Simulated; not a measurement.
# SiN+ (triplet): from Hartree-Fock to the top rungs at distance Si1–N2 = 2.006 Å, cc-pVDZ, part 2 of 2

Gaussian basis; cc-pVDZ, core rule «outside noble gas», up to 6 orbitals frozen. The steps go on from the part before.

### 12 CASSCF and NEVPT2, 4 electrons in 4 orbitals

Input file in.yaml:

```yaml
crystal:
  periodic: [false, false, false]
  atoms:
    - {symbol: Si, position_ang: [0.000000, 0.000000, 0.000000]}
    - {symbol: N, position_ang: [0.000000, 0.000000, 2.006000]}
basis:
  gaussian: {orbitals: cc-pVDZ}
total_charge: 1
magnetization: {spin_polarized: false, initial_magnetization: 2}
correlation: {method: sc_nevpt2, electrons: outside_noble_gas, active_space: {window: {electrons: 4, orbitals: 4}}}
```

Started as:

```bash
$ dft run in.yaml --threads 1 --pin off --events-out ev --progress --plain --max-ram 4096MiB --backend cpu
```

The log of the run, shortened:

```text
Functional definition: HF
  name "HF"
  cite "Fock, Z. Phys. 61, 126 (1930) doi:10.1007/BF01340294"
  parent pbe
[...]
321 factors; integrals over basis functions are off by at most 8.5e-4 eV
[...]
mean field -9332.45389925 eV, -342.9613550329 hartree, gradient 5.7e-6 eV, S^2 2.000000; 8 other end points of the search recorded, 0 dependent functions left out
reference -9332.45389925 eV, -342.9613550329 hartree; 11, 9 occupied and 21, 23 virtual orbitals, 321 factors
state -9333.19787817 eV, -342.9886957540 hartree
state -9333.19787817 eV, -342.9886957540 hartree; corrected -9336.82821305 eV, -343.1221081000 hartree
state -9332.95607072 eV, -342.9798094943 hartree
state -9332.95607072 eV, -342.9798094943 hartree; corrected -9336.70924776 eV, -343.1177362064 hartree
state -9333.19787817 eV, -342.9886957540 hartree; corrected -9336.82821305 eV, -343.1221081000 hartree
Total energy: -9336.82821305 eV, -343.1221081000 hartree
```

It took 0.69 s on 1 thread of AMD EPYC 7R13, shared host.

From the report: 10 determinants; active occupations 1.94, 1.00, 1.00, 0.06.

### 13 CASSCF and MRCISD+Q, 8 electrons in 8 orbitals

Input file in.yaml:

```yaml
crystal:
  periodic: [false, false, false]
  atoms:
    - {symbol: Si, position_ang: [0.000000, 0.000000, 0.000000]}
    - {symbol: N, position_ang: [0.000000, 0.000000, 2.006000]}
basis:
  gaussian: {orbitals: cc-pVDZ}
total_charge: 1
magnetization: {spin_polarized: false, initial_magnetization: 2}
correlation: {method: fic_mrcisd_q, electrons: outside_noble_gas, active_space: {window: {electrons: 8, orbitals: 8}, shells: [{species: "N", l: s, shell: 2}, {species: "N", l: p, shell: 2}, {species: Si, l: s, shell: 3}, {species: Si, l: p, shell: 3}]}}
```

The command is unchanged.

The log of the run, shortened:

```text
Functional definition: HF
  name "HF"
  cite "Fock, Z. Phys. 61, 126 (1930) doi:10.1007/BF01340294"
  parent pbe
[...]
572 factors; integrals over basis functions are off by at most 1.1e-7 eV
[...]
mean field -9332.45392310 eV, -342.9613559095 hartree, gradient 5.7e-6 eV, S^2 2.000000; 8 other end points of the search recorded, 0 dependent functions left out
reference -9332.45392310 eV, -342.9613559095 hartree; 11, 9 occupied and 21, 23 virtual orbitals, 572 factors
state -9334.43460851 eV, -343.0341447558 hartree
contracted CI cycle   1: correlation 0.00000000 eV, 0.0000000000 hartree, residual 1.59e1 eV
contracted CI cycle   2: correlation -3.20549247 eV, -0.1177996757 hartree, residual 2.87e0 eV
contracted CI cycle   3: correlation -3.31491854 eV, -0.1218210094 hartree, residual 6.26e-1 eV
contracted CI cycle   4: correlation -3.32068543 eV, -0.1220329389 hartree, residual 1.57e-1 eV
contracted CI cycle   5: correlation -3.32103387 eV, -0.1220457437 hartree, residual 3.96e-2 eV
contracted CI cycle   6: correlation -3.32105593 eV, -0.1220465545 hartree, residual 9.95e-3 eV
contracted CI cycle   7: correlation -3.32105738 eV, -0.1220466077 hartree, residual 2.60e-3 eV
contracted CI cycle   8: correlation -3.32105748 eV, -0.1220466112 hartree, residual 5.83e-4 eV
state -9334.43460851 eV, -343.0341447558 hartree; corrected -9337.93663525 eV, -343.1628418646 hartree
Total energy: -9337.93663525 eV, -343.1628418646 hartree
Checks for a lower state left out: starts, orbital_swaps
```

It took 3 s on 1 thread of AMD EPYC 7R13, shared host.

From the report: 1,184 determinants; active occupations 1.99, 1.95, 1.91, 0.99, 0.99, 0.06, 0.05, 0.05.

### 14 CASSCF and NEVPT2, 8 electrons in 8 orbitals

Input file in.yaml:

```yaml
crystal:
  periodic: [false, false, false]
  atoms:
    - {symbol: Si, position_ang: [0.000000, 0.000000, 0.000000]}
    - {symbol: N, position_ang: [0.000000, 0.000000, 2.006000]}
basis:
  gaussian: {orbitals: cc-pVDZ}
total_charge: 1
magnetization: {spin_polarized: false, initial_magnetization: 2}
correlation: {method: sc_nevpt2, electrons: outside_noble_gas, active_space: {window: {electrons: 8, orbitals: 8}, shells: [{species: "N", l: s, shell: 2}, {species: "N", l: p, shell: 2}, {species: Si, l: s, shell: 3}, {species: Si, l: p, shell: 3}]}}
```

Launched as before.

The log of the run, shortened:

```text
Functional definition: HF
  name "HF"
  cite "Fock, Z. Phys. 61, 126 (1930) doi:10.1007/BF01340294"
  parent pbe
[...]
572 factors; integrals over basis functions are off by at most 1.1e-7 eV
[...]
mean field -9332.45392310 eV, -342.9613559095 hartree, gradient 5.7e-6 eV, S^2 2.000000; 8 other end points of the search recorded, 0 dependent functions left out
reference -9332.45392310 eV, -342.9613559095 hartree; 11, 9 occupied and 21, 23 virtual orbitals, 572 factors
state -9334.43460851 eV, -343.0341447558 hartree
state -9334.43460851 eV, -343.0341447558 hartree; corrected -9337.24522207 eV, -343.1374328989 hartree
Total energy: -9337.24522207 eV, -343.1374328989 hartree
Checks for a lower state left out: starts, orbital_swaps
```

Wall time 2 s (1 thread of AMD EPYC 7R13, shared host).

From the report: 1,184 determinants; active occupations 1.99, 1.95, 1.91, 0.99, 0.99, 0.06, 0.05, 0.05.

### 15 Full CI

Input file in.yaml:

```yaml
crystal:
  periodic: [false, false, false]
  atoms:
    - {symbol: Si, position_ang: [0.000000, 0.000000, 0.000000]}
    - {symbol: N, position_ang: [0.000000, 0.000000, 2.006000]}
basis:
  gaussian: {orbitals: cc-pVDZ}
total_charge: 1
magnetization: {spin_polarized: false, initial_magnetization: 2}
correlation: {method: fci, electrons: outside_noble_gas}
```

Started as:

```bash
$ dft run in.yaml --threads 2 --pin off --events-out ev --progress --plain --max-ram 24576MiB --backend cuda --devices 0, --max-vram 18GiB
```

The log of the run, shortened:

```text
Functional definition: HF
  name "HF"
  cite "Fock, Z. Phys. 61, 126 (1930) doi:10.1007/BF01340294"
  parent pbe
[...]
572 factors; integrals over basis functions are off by at most 1.1e-7 eV
[...]
mean field -9332.45392310 eV, -342.9613559095 hartree, gradient 5.6e-6 eV, S^2 2.000000; 8 other end points of the search recorded, 0 dependent functions left out
[...]
determinant -9332.45392310 eV, -342.9613559095 hartree, with singles and doubles -9337.70983576 eV, -343.1545071372 hartree
determinant -9331.07328497 eV, -342.9106183940 hartree, with singles and doubles -9336.97232923 eV, -343.1274042721 hartree
unrestricted determinant -9332.52755152 eV, -342.9640617038 hartree, S^2 2.8805
6 core orbitals not correlated: weight in the atoms' cores, before any rotation towards them, 1.000 or more for the frozen orbitals, at most 0.000 for the correlated occupied ones
reference -9332.45392310 eV, -342.9613559095 hartree; 5, 3 occupied and 21, 23 virtual orbitals, 572 factors
state -9337.93895520 eV, -343.1629271212 hartree
Total energy: -9337.93895520 eV, -343.1629271212 hartree
```

Run time: 12 s. Hardware: 1 × H100 (card shared with other runs) with 2 threads of AMD EPYC 7R13, shared host; peak host memory 0.79 GiB.

From the report: 55,868,912 determinants, symmetry A2.

### 16 How many determinants matter

Natural occupations of the FCI state about the gap (report; correlated orbitals 1 to 10): 1.967, 1.927, 1.873, 0.983, 0.983, 0.081, 0.054, 0.054, 0.012, 0.012. The count of effectively unpaired electrons, Σ n²(2 − n)², is 2.13; a single determinant of this spin has 2.

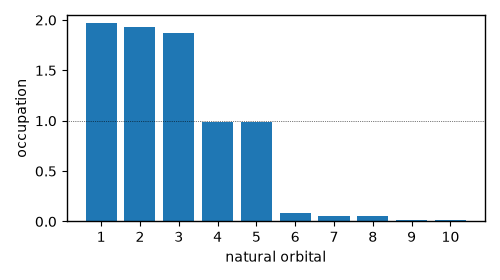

Natural occupations of the FCI state.

### 17 Misses and costs

The yardstick is full CI for this spin, exact in this basis with these frozen cores. Rows without a time are mean-field rows or come out of runs for another level: lower rungs of the coupled-cluster runs, CASSCF and MRCISD of the multireference runs, or the Hartree-Fock search. The times of RCCSD(T), UCCSD(T) include forces.

Differences are taken before rounding.

```
          method  energy from the lowest ROHF (meV)  from FCI (meV)        time
             ROHF                               0.0         +5485.1            
             UHF                            -197.2         +5287.8            
            RMP2                           -4277.4         +1207.7            
            UMP2                           -4244.1         +1240.9            
            CISD                           -4940.1          +544.9      0.87 s
           RCCSD                           -5257.0          +228.1            
           UCCSD                           -5265.4          +219.7            
        RCCSD(T)                           -5425.5           +59.5       2.1 s
        UCCSD(T)                           -5425.7           +59.4       2.5 s
         BCCD(T)                           -5422.1           +63.0       1.8 s
          RCCSDT                           -5470.8           +14.3            
          UCCSDT                           -5472.8           +12.3            
       RCCSDT(Q)                           -5484.8            +0.3         6 s
       UCCSDT(Q)                           -5489.7            -4.6         6 s
         RCCSDTQ                           -5485.5            -0.5  16 s (GPU)
         UCCSDTQ                           -5486.5            -1.5  16 s (GPU)
     CASSCF pair                            -744.0         +4741.1            
     NEVPT2 pair                           -4374.3         +1110.7      0.69 s
     MRCISD pair                           -5056.6          +428.4            
   MRCISD+Q pair                           -5487.0            -2.0       1.4 s
  CASSCF valence                           -1980.7         +3504.3            
  NEVPT2 valence                           -4791.3          +693.7         2 s
  MRCISD valence                           -5301.8          +183.3            
MRCISD+Q valence                           -5482.7            +2.3         3 s
             FCI                           -5485.1               0  12 s (GPU)
```

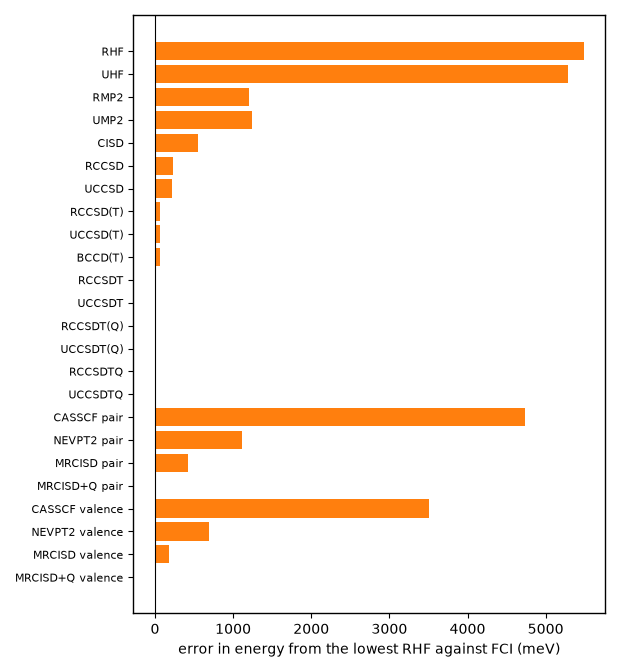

Error of each method against FCI.

Some runs used a GPU and others CPU threads alone; cost is compared among the CPU runs only.

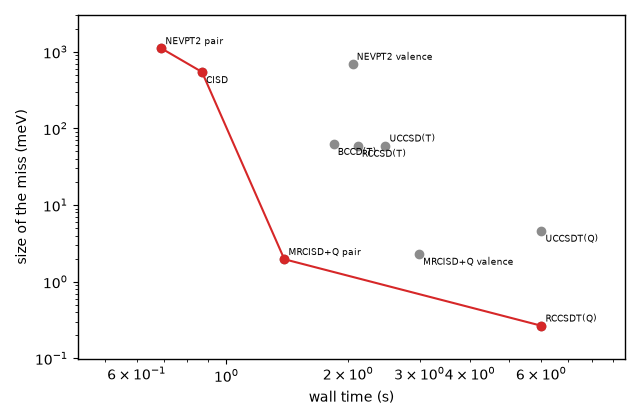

Accuracy for the time spent; red marks the levels that beat every quicker one drawn. Times are from a shared host.

### 18 What came out

The summary covers parts 1 to 2.

```
                         quantity                                                                                    value
          FCI from the ROHF energy                                                                               -5.4851 eV
                    RMP2 from FCI                                                                              +1207.7 meV
                    UMP2 from FCI                                                                              +1240.9 meV
                   RCCSD from FCI                                                                               +228.1 meV
                RCCSD(T) from FCI                                                                                +59.5 meV
                UCCSD(T) from FCI                                                                                +59.4 meV
               RCCSDT(Q) from FCI                                                                                 +0.3 meV
               UCCSDT(Q) from FCI                                                                                 -4.6 meV
             NEVPT2 pair from FCI                                                                              +1110.7 meV
           MRCISD+Q pair from FCI                                                                                 -2.0 meV
          NEVPT2 valence from FCI                                                                               +693.7 meV
levels within 1 kcal/mol (43 meV)  RCCSDT, UCCSDT, RCCSDT(Q), UCCSDT(Q), RCCSDTQ, UCCSDTQ, MRCISD+Q pair, MRCISD+Q valence
                    T1 diagnostic                                                                                    0.037
   effectively unpaired electrons                                                                                     2.13
```

RCCSD(T) misses by +59.5 meV, 1.1 % of the correlation energy. UCCSDT(Q) falls below full CI: unrestricted runs freeze a spin-polarised core, another one than full CI's, and coupled cluster isn't variational. One determinant dominates. Of the multireference levels listed MRCISD+Q pair comes nearest in total energy (-2.0 meV), which doesn't show that its space is the better one. These misses are within one basis, not against nature; the frozen cores of restricted and unrestricted runs differ, which can shift their rows.

Levels on UHF freeze UHF's core orbitals, full CI those of ROHF, so the U rows can settle a little off it for that reason alone.

With open shells the CI space here admits some higher excitations, so it is larger than plain CISD.

RCCSDT(Q) reaches 0.3 meV from the reference in 6 s; the quickest level in the cost chart, NEVPT2 pair, takes 0.69 s and misses by 1110.7 meV.
